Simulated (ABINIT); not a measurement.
**Run report: Cs, phonons q calculation (part 1 of 2)**

The run: phonons q calculation of Cs (1 atom in the cell). Method and program: Kohn-Sham DFT of a periodic cell, PBEsol, PseudoDojo NC SR PBEsol v0.4.1 standard, no spin polarisation (ABINIT 10.8.3).

The structure derives from a Materials Project entry.

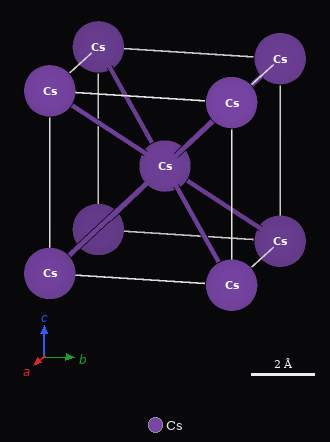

Figure 1. The structure (ball-and-stick view of the cell 2 times as large as that of the calculation, set on its symmetry axes, seen slightly off an axis). An atom can appear more than once, as a periodic image. Near neighbours in the periodic cell (some may lie outside the picture): Cs has 8 Cs at 5.22 Å.

## Summary

- outcome: converged
- space group (tolerance 0.01 Å): Im-3m (229)
- electrons treated: 9
- free energy: −636.0342 eV
- Fermi energy: 1.531 eV
- gap on the k-point mesh: none (metallic)
- pressure: −0.01 GPa
- largest force (length of the vector): under 0.001 eV/Å
- hardware: 1 thread of Intel Xeon @ 3.00GHz (Skylake/Cascade Lake), 32 GiB of memory available, shared host

## Notes

Further notes kept with the run: chneut/=0 not allowed with q/=0 => chneut reset to 0 locally; asr/=0 not allowed with q/=0 => asr reset to 0 locally.

## The input
```
# Datasets
ndtset 3

# Pseudopotentials
pp_dirpath "./"
pseudos "Cs.upf"

# Structure
acell 9.8568221557 9.8568221557 9.8568221557
rprim
    -0.5773502692     0.5773502692     0.5773502692
     0.5773502692    -0.5773502692     0.5773502692
     0.5773502692     0.5773502692    -0.5773502692
ntypat 1
znucl 55
natom 1
typat 1
chkprim 0
chksymtnons 0
tolsym 1.0e-6
xred
            0.0            0.0            0.0

# Plane-wave basis
ecut 25.0
ecutsm 0.5

# k points
ngkpt 8 8 8
nshiftk 1
shiftk 0.0 0.0 0.0

# Exchange and correlation
ixc -116133

# Bands and occupations
nband 13
occopt 3
tsmear 0.2 eV

# SCF cycle
nstep 80

# Output
prteig 0
prtebands 0
prtwf 0
prtden 0
prtpot 0

# Dataset 1: ground state
kptopt1 1
tolvrs1 1.0e-15
prtwf1 1
tolwfr1 1.0e-14
nbdbuf1 4
nline1 6

# Dataset 2: atomic displacements at q = 0.5 -0.5 0.5
rfphon2 1
rfatpol2 1 1
rfdir2 1 1 1
getwfk2 1
kptopt2 3
nqpt2 1
qpt2 1/2 -1/2 1/2
tolvrs2 1.0e-8

# Dataset 3: atomic displacements at q = 0.0 0.0 0.5
rfphon3 1
rfatpol3 1 1
rfdir3 1 1 1
getwfk3 1
kptopt3 3
nqpt3 1
qpt3 0.0 0.0 1/2
tolvrs3 1.0e-8
```

Command:
```bash
abinit run.abi > log 2>&1
```

## Log
```
.Version 10.8.3 of ABINIT
 DATASET    1 : space group Im -3 m (#229); Bravais cI (body-center cubic)
================================================================================
 Values of the parameters that define the memory need for DATASET  1.
     intxc =       0    ionmov =       0      iscf =       7    lmnmax =       8
     lnmax =       8     mgfft =      48  mpssoang =       4    mqgrid =    3001
     natom =       1  nloc_mem =       1    nspden =       1   nspinor =       1
    nsppol =       1      nsym =      48    n1xccc =    2501    ntypat =       1
    occopt =       3   xclevel =       2
       mpw =        4426          nfft =      110592          nkpt =          29
================================================================================
================================================================================

 DATASET    2 : space group Im -3 m (#229); Bravais cI (body-center cubic)
================================================================================
 Values of the parameters that define the memory need for DATASET  2 (RF).
     intxc =       0      iscf =       7    lmnmax =       8     lnmax =       8
     mgfft =      48  mpssoang =       4    mqgrid =    3001     natom =       1
  nloc_mem =       1    nspden =       1   nspinor =       1    nsppol =       1
      nsym =      48    n1xccc =    2501    ntypat =       1    occopt =       3
   xclevel =       2
      nfft =      110592          nkpt =         512
================================================================================
================================================================================

 DATASET    3 : space group Im -3 m (#229); Bravais cI (body-center cubic)
================================================================================
 Values of the parameters that define the memory need for DATASET  3 (RF).
     intxc =       0      iscf =       7    lmnmax =       8     lnmax =       8
     mgfft =      48  mpssoang =       4    mqgrid =    3001     natom =       1
  nloc_mem =       1    nspden =       1   nspinor =       1    nsppol =       1
      nsym =      48    n1xccc =    2501    ntypat =       1    occopt =       3
   xclevel =       2
      nfft =      110592          nkpt =         512
================================================================================
================================================================================

--------------------------------------------------------------------------------
------------- Echo of variables that govern the present computation ------------
--------------------------------------------------------------------------------
 -outvars: echo values of preprocessed input variables --------
            acell      9.8568221557E+00  9.8568221557E+00  9.8568221557E+00 Bohr
              amu      1.32905430E+02
          chkprim           0
      chksymtnons           0
             ecut      2.50000000E+01 Hartree
           ecutsm      5.00000000E-01 Hartree
           getwfk1          0
           getwfk2          1
           getwfk3          1
                       outvar_i_n : Printing only first  50 k-points.
              ixc     -116133
           jdtset        1    2    3
                       outvar_i_n : Printing only first  50 k-points.
           kptopt1          1
           kptopt2          3
           kptopt3          3
         kptrlatt        8    0    0      0    8    0      0    0    8
          kptrlen      7.88545772E+01
            natom           1
            nband1         13
            nband2         13
            nband3         13
           nbdbuf1          4
           nbdbuf2          2
           nbdbuf3          2
           ndtset           3
            ngfft          48      48      48
             nkpt1         29
             nkpt2        512
             nkpt3        512
            nline1          6
            nline2          4
            nline3          4
             nqpt1          0
             nqpt2          1
             nqpt3          1
            nstep          80
             nsym          48
           ntypat           1
                       prtocc : prtvol=0, do not print more k-points.
                       prtocc : prtvol=0, do not print more k-points.
           occopt           3
        optdriver1          0
        optdriver2          1
        optdriver3          1
           prtden           0
        prtebands           0
           prteig           0
            prtwf1          1
            prtwf2          0
            prtwf3          0
              qpt1     0.00000000E+00  0.00000000E+00  0.00000000E+00
              qpt2     5.00000000E-01 -5.00000000E-01  5.00000000E-01
              qpt3     0.00000000E+00  0.00000000E+00  5.00000000E-01
           rfphon1          0
           rfphon2          1
           rfphon3          1
            rprim     -5.7735026920E-01  5.7735026920E-01  5.7735026920E-01
                       5.7735026920E-01 -5.7735026920E-01  5.7735026920E-01
                       5.7735026920E-01  5.7735026920E-01 -5.7735026920E-01
          spgroup         229
           tolsym      1.00000000E-06
           tolvrs1     1.00000000E-15
           tolvrs2     1.00000000E-08
           tolvrs3     1.00000000E-08
           tolwfr1     1.00000000E-14
           tolwfr2     0.00000000E+00
           tolwfr3     0.00000000E+00
           tsmear      7.34986444E-03 Hartree
            typat      1
                       outvars : Printing only first  50 k-points.
            znucl       55.00000

================================================================================

 chkinp: Checking input parameters for consistency, jdtset=   1.

 chkinp: Checking input parameters for consistency, jdtset=   2.

 chkinp: Checking input parameters for consistency, jdtset=   3.

================================================================================
== DATASET  1 ==================================================================

--- !DatasetInfo
iteration_state: {dtset: 1, }
dimensions: {natom: 1, nkpt: 29, mband: 13, nsppol: 1, nspinor: 1, nspden: 1, mpw: 4426, }
cutoff_energies: {ecut:  25.0, pawecutdg:  -1.0, }
electrons: {nelect:   9.00000000E+00, charge:   0.00000000E+00, occopt:   3.00000000E+00, tsmear:   7.34986444E-03, }
meta: {optdriver: 0, ionmov: 0, optcell: 0, iscf: 7, paral_kgb: 0, }
...

 Real(R)+Recip(G) space primitive vectors, cartesian coordinates (Bohr,Bohr^-1):
 R(1)= -5.6908389  5.6908389  5.6908389  G(1)=  0.0000000  0.0878605  0.0878605
 R(2)=  5.6908389 -5.6908389  5.6908389  G(2)=  0.0878605  0.0000000  0.0878605
 R(3)=  5.6908389  5.6908389 -5.6908389  G(3)=  0.0878605  0.0878605  0.0000000
 Unit cell volume ucvol=  7.3720602E+02 bohr^3
 Angles (23,13,12)=  1.09471221E+02  1.09471221E+02  1.09471221E+02 degrees

 getcut: wavevector=  0.0000  0.0000  0.0000  ngfft=  48  48  48
         ecut(hartree)=     25.000   => boxcut(ratio)=   2.16356

--- Pseudopotential description ------------------------------------------------
- pspini: atom type   1  psp file is ./Cs.upf
  55.00000   9.00000  180301                  znucl, zion, pspdat
12 -116133 3 -1 2384                          pspcod,pspxc,lmax,lloc,mmax
     nproj     2     2     2     2

   1.99121622E+02                                ecore*ucvol(ha*bohr**3)
--------------------------------------------------------------------------------

================================================================================

--- !BeginCycle
iteration_state: {dtset: 1, }
solver: {iscf: 7, nstep: 80, nline: 6, wfoptalg: 0, }
tolerances: {tolwfr: 1.00E-14, tolvrs: 1.00E-15, }
...

     iter   Etot(hartree)      deltaE(h)  residm     vres2
 ETOT  1  -23.369370967823    -2.337E+01 7.313E-03 1.247E+00
 ETOT  2  -23.373825239508    -4.454E-03 4.715E-07 3.741E-02
 ETOT  3  -23.373827045063    -1.806E-06 5.206E-08 1.810E-03
 ETOT  4  -23.373827132086    -8.702E-08 1.755E-09 3.491E-04
 ETOT  5  -23.373827139402    -7.316E-09 6.995E-10 4.952E-05
 ETOT  6  -23.373827141669    -2.267E-09 1.579E-10 2.181E-07
 ETOT  7  -23.373827141682    -1.287E-11 6.661E-13 1.240E-09
 ETOT  8  -23.373827141682    -3.411E-13 9.996E-15 9.735E-11
 ETOT  9  -23.373827141683    -8.100E-13 9.993E-15 6.569E-12
 ETOT 10  -23.373827141683     2.842E-13 9.927E-15 7.221E-14
 ETOT 11  -23.373827141681     1.311E-12 9.917E-15 1.135E-15
 ETOT 12  -23.373827141682    -9.877E-13 9.913E-15 5.886E-17

 At SCF step   12  max residual=  9.91E-15 < tolwfr=  1.00E-14 AND vres2   =  5.89E-17 < tolvrs=  1.00E-15 =>converged.

 Cartesian components of stress tensor (hartree/bohr^3)
  sigma(1 1)=  3.98349417E-07  sigma(3 2)=  0.00000000E+00
  sigma(2 2)=  3.98349417E-07  sigma(3 1)=  0.00000000E+00
  sigma(3 3)=  3.98349417E-07  sigma(2 1)=  0.00000000E+00

--- !ResultsGS
iteration_state: {dtset: 1, }
comment   : Summary of ground state results
lattice_vectors:
- [ -5.6908389,   5.6908389,   5.6908389, ]
- [  5.6908389,  -5.6908389,   5.6908389, ]
- [  5.6908389,   5.6908389,  -5.6908389, ]
lattice_lengths: [   9.85682,    9.85682,    9.85682, ]
lattice_angles: [109.471, 109.471, 109.471, ] # degrees, (23, 13, 12)
lattice_volume:   7.3720602E+02
convergence: {deltae: -9.877E-13, res2:  5.886E-17, residm:  9.913E-15, diffor: null, }
etotal    :  -2.33738271E+01
entropy   :   0.00000000E+00
fermie    :   5.62475601E-02
cartesian_stress_tensor: # hartree/bohr^3
- [  3.98349417E-07,   0.00000000E+00,   0.00000000E+00, ]
- [  0.00000000E+00,   3.98349417E-07,   0.00000000E+00, ]
- [  0.00000000E+00,   0.00000000E+00,   3.98349417E-07, ]
pressure_GPa:  -1.1720E-02
xred      :
- [  0.0000E+00,   0.0000E+00,   0.0000E+00, Cs]
cartesian_forces: # hartree/bohr
- [ -0.00000000E+00,  -0.00000000E+00,  -0.00000000E+00, ]
force_length_stats: {min:   0.00000000E+00, max:   0.00000000E+00, mean:   0.00000000E+00, }
...

 Integrated electronic density in atomic spheres:
 ------------------------------------------------
 Atom  Sphere_radius  Integrated_density
    1        2.00000          4.47451647
================================================================================

 ----iterations are completed or convergence reached----

 Mean square residual over all n,k,spin=   40.927E-16; max=  99.129E-16
 reduced coordinates (array xred) for    1 atoms
       0.000000000000      0.000000000000      0.000000000000
 rms dE/dt=  0.0000E+00; max dE/dt=  0.0000E+00; dE/dt below (all hartree)
    1       0.000000000000      0.000000000000      0.000000000000

 cartesian coordinates (angstrom) at end:
    1      0.00000000000000     0.00000000000000     0.00000000000000

 cartesian forces (hartree/bohr) at end:
    1     -0.00000000000000    -0.00000000000000    -0.00000000000000
 frms,max,avg= 0.0000000E+00 0.0000000E+00   0.000E+00  0.000E+00  0.000E+00 h/b
```
